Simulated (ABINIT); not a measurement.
# Zero-point renormalisation of the gap of BN (scaled on purpose to 1.08 of the tabulated volume) by perturbation theory, part 2 of 3

Aim: the zero-point and thermal shift of the gap of BN (scaled on purpose to 1.08 of the tabulated volume) in non-adiabatic Allen–Heine–Cardona theory.

ABINIT 10.8.3; DFT LDA, scalar-relativistic, plane waves, PseudoDojo norm-conserving pseudopotentials.

So far. Step 2 (Ground state): The run ends at a pressure of -37.05 GPa. Step 3 (Phonons and first-order potentials): The ε∞ is isotropic, 4.65.

### Step 6. Self-energy, k-mesh 8×8×8, fine mesh 8×8×8

A denser mesh for the sum, with the potentials interpolated from the coarse one.

The input, eph_q8.abi:

```
# electron-phonon self-energy
optdriver 7
eph_task 4
getddb_filepath "merged_DDB"
getdvdb_filepath "merged_DVDB"
getwfk_filepath "nscf8_14o_WFK"
getpot_filepath "gso_POT"
ddb_ngqpt 4 4 4
eph_ngqpt_fine 8 8 8
eph_stern 1
eph_intmeth 1
zcut 0.01 eV
tmesh 0.0 100.0 9
gw_qprange 0
symsigma 1
eph_frohl_ntheta 12
nfreqsp 241
freqspmax 2.4 eV
prtphdos 0
mixprec 1
boxcutmin 1.1
tolwfr 1.0d-14

# basis, mesh and filling
ecut 42.0
ngkpt 8 8 8
nshiftk 1
shiftk 0.0 0.0 0.0
istwfk *1
occopt 1
nband 14
nstep 100
diemac 9.0
prtebands 0
prtgsr 0

# cell and atoms
acell 3*1.0 Angstrom
rprim 
    -1.860112861 0.0 1.860112861
    0.0 1.860112861 1.860112861
    -1.860112861 1.860112861 0.0
ntypat 2
znucl 5 7
natom 2
typat 1 2
xred 
    0.0 0.0 0.0
    0.75 0.75 0.75
pp_dirpath "./pseudo"
pseudos "B.upf, N.upf"
```

Command:

```
$ OMP_NUM_THREADS=1 mpirun -n 5 abinit eph_q8.abi > eph_q8.log
```

Numbers of over 12 decimals in the logs are rounded to 6 here.

The program printed:

```text
- input  file    -> eph_q8.abi
- output file    -> eph_q8.abo
- root for input  files -> eph_q8i
- root for output files -> eph_q8o

 Symmetries : space group F-4 3 m (#216); Bravais cF (face-center cubic)
================================================================================
 Values of the parameters that define the memory need of the present run
     intxc =       0    ionmov =       0      iscf =       7    lmnmax =       4
     lnmax =       4     mgfft =      16  mpssoang =       2    mqgrid =    3001
[...]
tolwfr      1.00000000E-14
            tmesh      0.00000000E+00  1.00000000E+02  9.00000000E+00
            typat      1  2
           xangst      0.0000000000E+00  0.0000000000E+00  0.0000000000E+00
[...]
xcart      0.0000000000E+00  0.0000000000E+00  0.0000000000E+00
                      -5.2726558059E+00  5.2726558059E+00  5.2726558059E+00
             xred      0.0000000000E+00  0.0000000000E+00  0.0000000000E+00
                       7.5000000000E-01  7.5000000000E-01  7.5000000000E-01
             zcut      3.67493222E-04 Hartree
            znucl        5.00000    7.00000

================================================================================
```

Run time: 8.8 s. Hardware: 5 MPI ranks of Intel Xeon at 2.80GHz (Skylake/Cascade Lake), shared host; peak memory 0.09 GiB; 42 s of CPU time.

Bands 1 to 4 are filled; E_QP and Z are left blank where the level sits near a pole and the linearised equation fails. Self energy, by row:

```
T (K)   k1   k2  k3  band  E_KS (eV)  E_QP (eV)  E_QP - E_KS (eV)  Re Sigma(E_KS) (eV)  Im Sigma(E_KS) (eV)      Z  Fan-Migdal (eV)  Debye-Waller (eV)
    0    0    0   0     2      6.921      7.102             0.181                0.217               -0.001  0.831           -2.314              2.532
    0    0    0   0     3      6.921      7.102             0.181                0.217               -0.001  0.831           -2.314              2.532
    0    0    0   0     4      6.921      7.102             0.181                0.217               -0.001  0.831           -2.314              2.532
    0    0    0   0     5      15.25          -                 -               -0.219               -0.014      -           -1.837              1.618
    0    0    0   0     6      15.25          -                 -               -0.219               -0.014      -           -1.837              1.618
    0    0    0   0     7      15.25          -                 -               -0.219               -0.014      -           -1.837              1.618
  300    0    0   0     2      6.921      7.104             0.183                0.222               -0.002  0.823           -2.732              2.955
  300    0    0   0     3      6.921      7.104             0.183                0.222               -0.002  0.823           -2.732              2.955
  300    0    0   0     4      6.921      7.104             0.183                0.222               -0.002  0.823           -2.732              2.955
  300    0    0   0     5      15.25          -                 -               -0.248               -0.022      -           -2.105              1.857
  300    0    0   0     6      15.25          -                 -               -0.248               -0.022      -           -2.105              1.857
  300    0    0   0     7      15.25          -                 -               -0.248               -0.022      -           -2.105              1.857
  600    0    0   0     2      6.921      7.121               0.2                0.257               -0.002  0.778           -4.018              4.275
  600    0    0   0     3      6.921      7.121               0.2                0.257               -0.002  0.778           -4.018              4.275
  600    0    0   0     4      6.921      7.121               0.2                0.257               -0.002  0.778           -4.018              4.275
  600    0    0   0     5      15.25          -                 -                -0.38               -0.081      -           -3.014              2.634
  600    0    0   0     6      15.25          -                 -                -0.38               -0.081      -           -3.014              2.634
  600    0    0   0     7      15.25          -                 -                -0.38               -0.081      -           -3.014              2.634
    0  0.5  0.5   0     3      2.398          -                 -                0.171               -0.369      -           -1.569               1.74
    0  0.5  0.5   0     4      2.398          -                 -                0.171               -0.369      -           -1.569               1.74
    0  0.5  0.5   0     5      11.22      11.01            -0.213               -0.243               -0.001  0.874           -0.645              0.402
  300  0.5  0.5   0     3      2.398          -                 -                 0.17                -0.38      -           -1.854              2.024
  300  0.5  0.5   0     4      2.398          -                 -                 0.17                -0.38      -           -1.854              2.024
  300  0.5  0.5   0     5      11.22         11            -0.218                -0.25               -0.001   0.87           -0.711              0.461
  600  0.5  0.5   0     3      2.398          -                 -                 0.16               -0.438      -           -2.758              2.918
  600  0.5  0.5   0     4      2.398          -                 -                 0.16               -0.438      -           -2.758              2.918
  600  0.5  0.5   0     5      11.22      10.97            -0.247               -0.292               -0.002  0.846           -0.946              0.654
```

Non-adiabatic Allen-Heine-Cardona theory, fixed cell. Table of shift of the fundamental gap, on the mass shell by temperature:

```
temperature (K)  shift of the fundamental gap, on the mass shell (meV)
              0                                                   -460
            100                                                   -461
            200                                                   -464
            300                                                   -472
            400                                                   -490
            500                                                   -517
            600                                                   -549
            700                                                   -585
            800                                                   -623
```

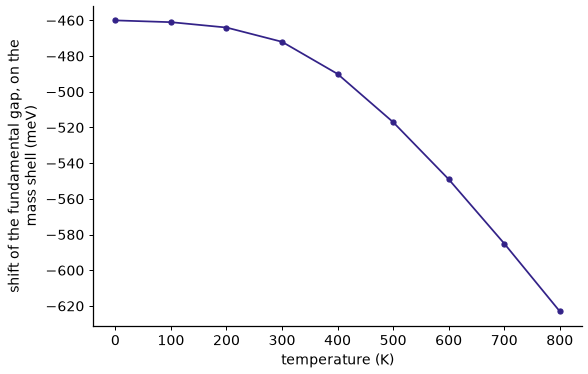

Shift of the fundamental gap, on the mass shell against temperature.

On the mass shell the zero-point shift moves by +179 meV from the mesh before.

### Step 7. The electron–phonon self-energy, k-mesh 16×16×16, fine mesh 16×16×16

A denser mesh for the sum, with the potentials interpolated from the coarse one.

eph_q16.abi, as its differences from eph_q8.abi of step 6:

```diff
@@ -5,6 +5,6 @@
 getdvdb_filepath "merged_DVDB"
-getwfk_filepath "nscf8_14o_WFK"
+getwfk_filepath "nscf16_14o_WFK"
 getpot_filepath "gso_POT"
 ddb_ngqpt 4 4 4
-eph_ngqpt_fine 8 8 8
+eph_ngqpt_fine 16 16 16
 eph_stern 1
@@ -25,3 +25,3 @@
 ecut 42.0
-ngkpt 8 8 8
+ngkpt 16 16 16
 nshiftk 1
```

Command:

```
$ OMP_NUM_THREADS=1 mpirun -n 5 abinit eph_q16.abi > eph_q16.log
```

The program printed:

```text
- input  file    -> eph_q16.abi
- output file    -> eph_q16.abo
- root for input  files -> eph_q16i
- root for output files -> eph_q16o

 Symmetries : space group F-4 3 m (#216); Bravais cF (face-center cubic)
================================================================================
 Values of the parameters that define the memory need of the present run
     intxc =       0    ionmov =       0      iscf =       7    lmnmax =       4
     lnmax =       4     mgfft =      16  mpssoang =       2    mqgrid =    3001
[...]
tolwfr      1.00000000E-14
            tmesh      0.00000000E+00  1.00000000E+02  9.00000000E+00
            typat      1  2
           xangst      0.0000000000E+00  0.0000000000E+00  0.0000000000E+00
[...]
xcart      0.0000000000E+00  0.0000000000E+00  0.0000000000E+00
                      -5.2726558059E+00  5.2726558059E+00  5.2726558059E+00
             xred      0.0000000000E+00  0.0000000000E+00  0.0000000000E+00
                       7.5000000000E-01  7.5000000000E-01  7.5000000000E-01
             zcut      3.67493222E-04 Hartree
            znucl        5.00000    7.00000

================================================================================
```

It took 23 s on 5 MPI ranks; peak memory 0.12 GiB; 1.9 min of CPU time.

Bands 1 to 4 are filled; E_QP and Z are left blank where the level sits near a pole and the linearised equation fails. Self energy, by row:

```
T (K)   k1   k2  k3  band  E_KS (eV)  E_QP (eV)  E_QP - E_KS (eV)  Re Sigma(E_KS) (eV)  Im Sigma(E_KS) (eV)      Z  Fan-Migdal (eV)  Debye-Waller (eV)
    0    0    0   0     2      6.921      7.085             0.163                0.204               -0.002  0.801           -2.348              2.552
    0    0    0   0     3      6.921      7.085             0.163                0.204               -0.002  0.801           -2.348              2.552
    0    0    0   0     4      6.921      7.085             0.163                0.204               -0.002  0.801           -2.348              2.552
    0    0    0   0     5      15.25          -                 -               -0.397               -0.326      -           -2.026              1.629
    0    0    0   0     6      15.25          -                 -               -0.397               -0.326      -           -2.026              1.629
    0    0    0   0     7      15.25          -                 -               -0.397               -0.326      -           -2.026              1.629
  300    0    0   0     2      6.921      7.084             0.163                0.208               -0.003   0.78           -2.839              3.047
  300    0    0   0     3      6.921      7.084             0.163                0.208               -0.003   0.78           -2.839              3.047
  300    0    0   0     4      6.921      7.084             0.163                0.208               -0.003   0.78           -2.839              3.047
  300    0    0   0     5      15.25          -                 -               -0.429               -0.358      -           -2.337              1.908
  300    0    0   0     6      15.25          -                 -               -0.429               -0.358      -           -2.337              1.908
  300    0    0   0     7      15.25          -                 -               -0.429               -0.358      -           -2.337              1.908
  600    0    0   0     2      6.921      7.073             0.151                0.236               -0.006   0.64           -4.221              4.458
  600    0    0   0     3      6.921      7.073             0.151                0.236               -0.006   0.64           -4.221              4.458
  600    0    0   0     4      6.921      7.073             0.151                0.236               -0.006   0.64           -4.221              4.458
  600    0    0   0     5      15.25          -                 -               -0.544               -0.496      -           -3.278              2.734
  600    0    0   0     6      15.25          -                 -               -0.544               -0.496      -           -3.278              2.734
  600    0    0   0     7      15.25          -                 -               -0.544               -0.496      -           -3.278              2.734
    0  0.5  0.5   0     3      2.398          -                 -                0.047               -0.147      -           -1.706              1.753
    0  0.5  0.5   0     4      2.398          -                 -                0.047               -0.147      -           -1.706              1.753
    0  0.5  0.5   0     5      11.22      11.03            -0.192               -0.215               -0.001  0.893            -0.62              0.405
  300  0.5  0.5   0     3      2.398          -                 -                0.048               -0.157      -           -2.038              2.086
  300  0.5  0.5   0     4      2.398          -                 -                0.048               -0.157      -           -2.038              2.086
  300  0.5  0.5   0     5      11.22      11.02            -0.197               -0.223               -0.001  0.884           -0.697              0.474
  600  0.5  0.5   0     3      2.398          -                 -                0.035               -0.196      -           -3.006              3.041
  600  0.5  0.5   0     4      2.398          -                 -                0.035               -0.196      -           -3.006              3.041
  600  0.5  0.5   0     5      11.22         11            -0.222               -0.271               -0.002  0.817            -0.95              0.679
```

Non-adiabatic Allen-Heine-Cardona theory, fixed cell. Table of shift of the fundamental gap, on the mass shell by temperature:

```
temperature (K)  shift of the fundamental gap, on the mass shell (meV)
              0                                                   -419
            100                                                   -419
            200                                                   -422
            300                                                   -431
            400                                                   -450
            500                                                   -476
            600                                                   -507
            700                                                   -544
            800                                                   -583
```

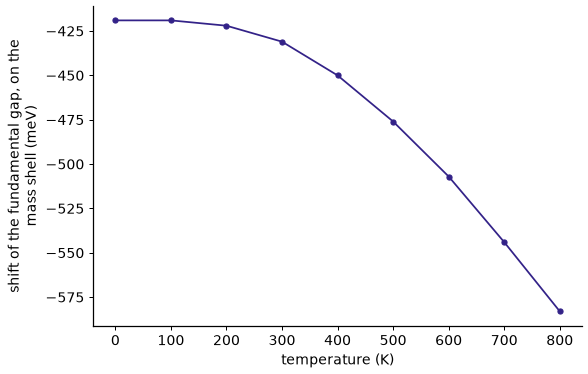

Shift of the fundamental gap, on the mass shell, plotted against temperature.

On the mass shell the zero-point shift moves by +41 meV from the mesh before.

### Step 8. Bands for the sum, k-mesh 24×24×24

Against step 4, at the same geometry, the k-mesh changes.

The input, nscf24_14.abi:

```
# bands on the mesh of the sum
iscf -2
getden_filepath "gso_DEN"
tolwfr 1.0d-16
nbdbuf 4
prtwf 1

# basis, mesh and filling
ecut 42.0
ngkpt 24 24 24
nshiftk 1
shiftk 0.0 0.0 0.0
istwfk *1
occopt 1
nband 18
nstep 100
diemac 9.0
prtebands 0
prtgsr 0

# cell and atoms
acell 3*1.0 Angstrom
rprim 
    -1.860112861 0.0 1.860112861
    0.0 1.860112861 1.860112861
    -1.860112861 1.860112861 0.0
ntypat 2
znucl 5 7
natom 2
typat 1 2
xred 
    0.0 0.0 0.0
    0.75 0.75 0.75
pp_dirpath "./pseudo"
pseudos "B.upf, N.upf"
```

The mesh is denser.

Command:

```
$ OMP_NUM_THREADS=1 mpirun -n 5 abinit nscf24_14.abi > nscf24_14.log
```

The program printed:

```text
- input  file    -> nscf24_14.abi
- output file    -> nscf24_14.abo
- root for input  files -> nscf24_14i
- root for output files -> nscf24_14o

 Symmetries : space group F-4 3 m (#216); Bravais cF (face-center cubic)
================================================================================
 Values of the parameters that define the memory need of the present run
     intxc =       0    ionmov =       0      iscf =      -2    lmnmax =       4
     lnmax =       4     mgfft =      30  mpssoang =       2    mqgrid =    3001
[...]
[...]
                       outvars : Printing only first  50 k-points.
           xangst      0.0000000000E+00  0.0000000000E+00  0.0000000000E+00
[...]
xcart      0.0000000000E+00  0.0000000000E+00  0.0000000000E+00
                      -5.2726558059E+00  5.2726558059E+00  5.2726558059E+00
             xred      0.0000000000E+00  0.0000000000E+00  0.0000000000E+00
                       7.5000000000E-01  7.5000000000E-01  7.5000000000E-01
            znucl        5.00000    7.00000

================================================================================
```

The job ended after 61 s (5 MPI ranks; peak memory 0.09 GiB; 5.1 min of CPU time).

(Continued in part 3 of 3.)

[Launcher and loader lines and one remark on files are left out of these logs.]

[Logs are printed without paths, hosts, clocks, repeated set-up lines and the standing remarks that a program may print on its own settings, such as how far it seeks lower states.]

[Hosts, paths, dates, database ids (printed as entryN), source tags and the programs' standing remarks are cut or masked in the printed files.]
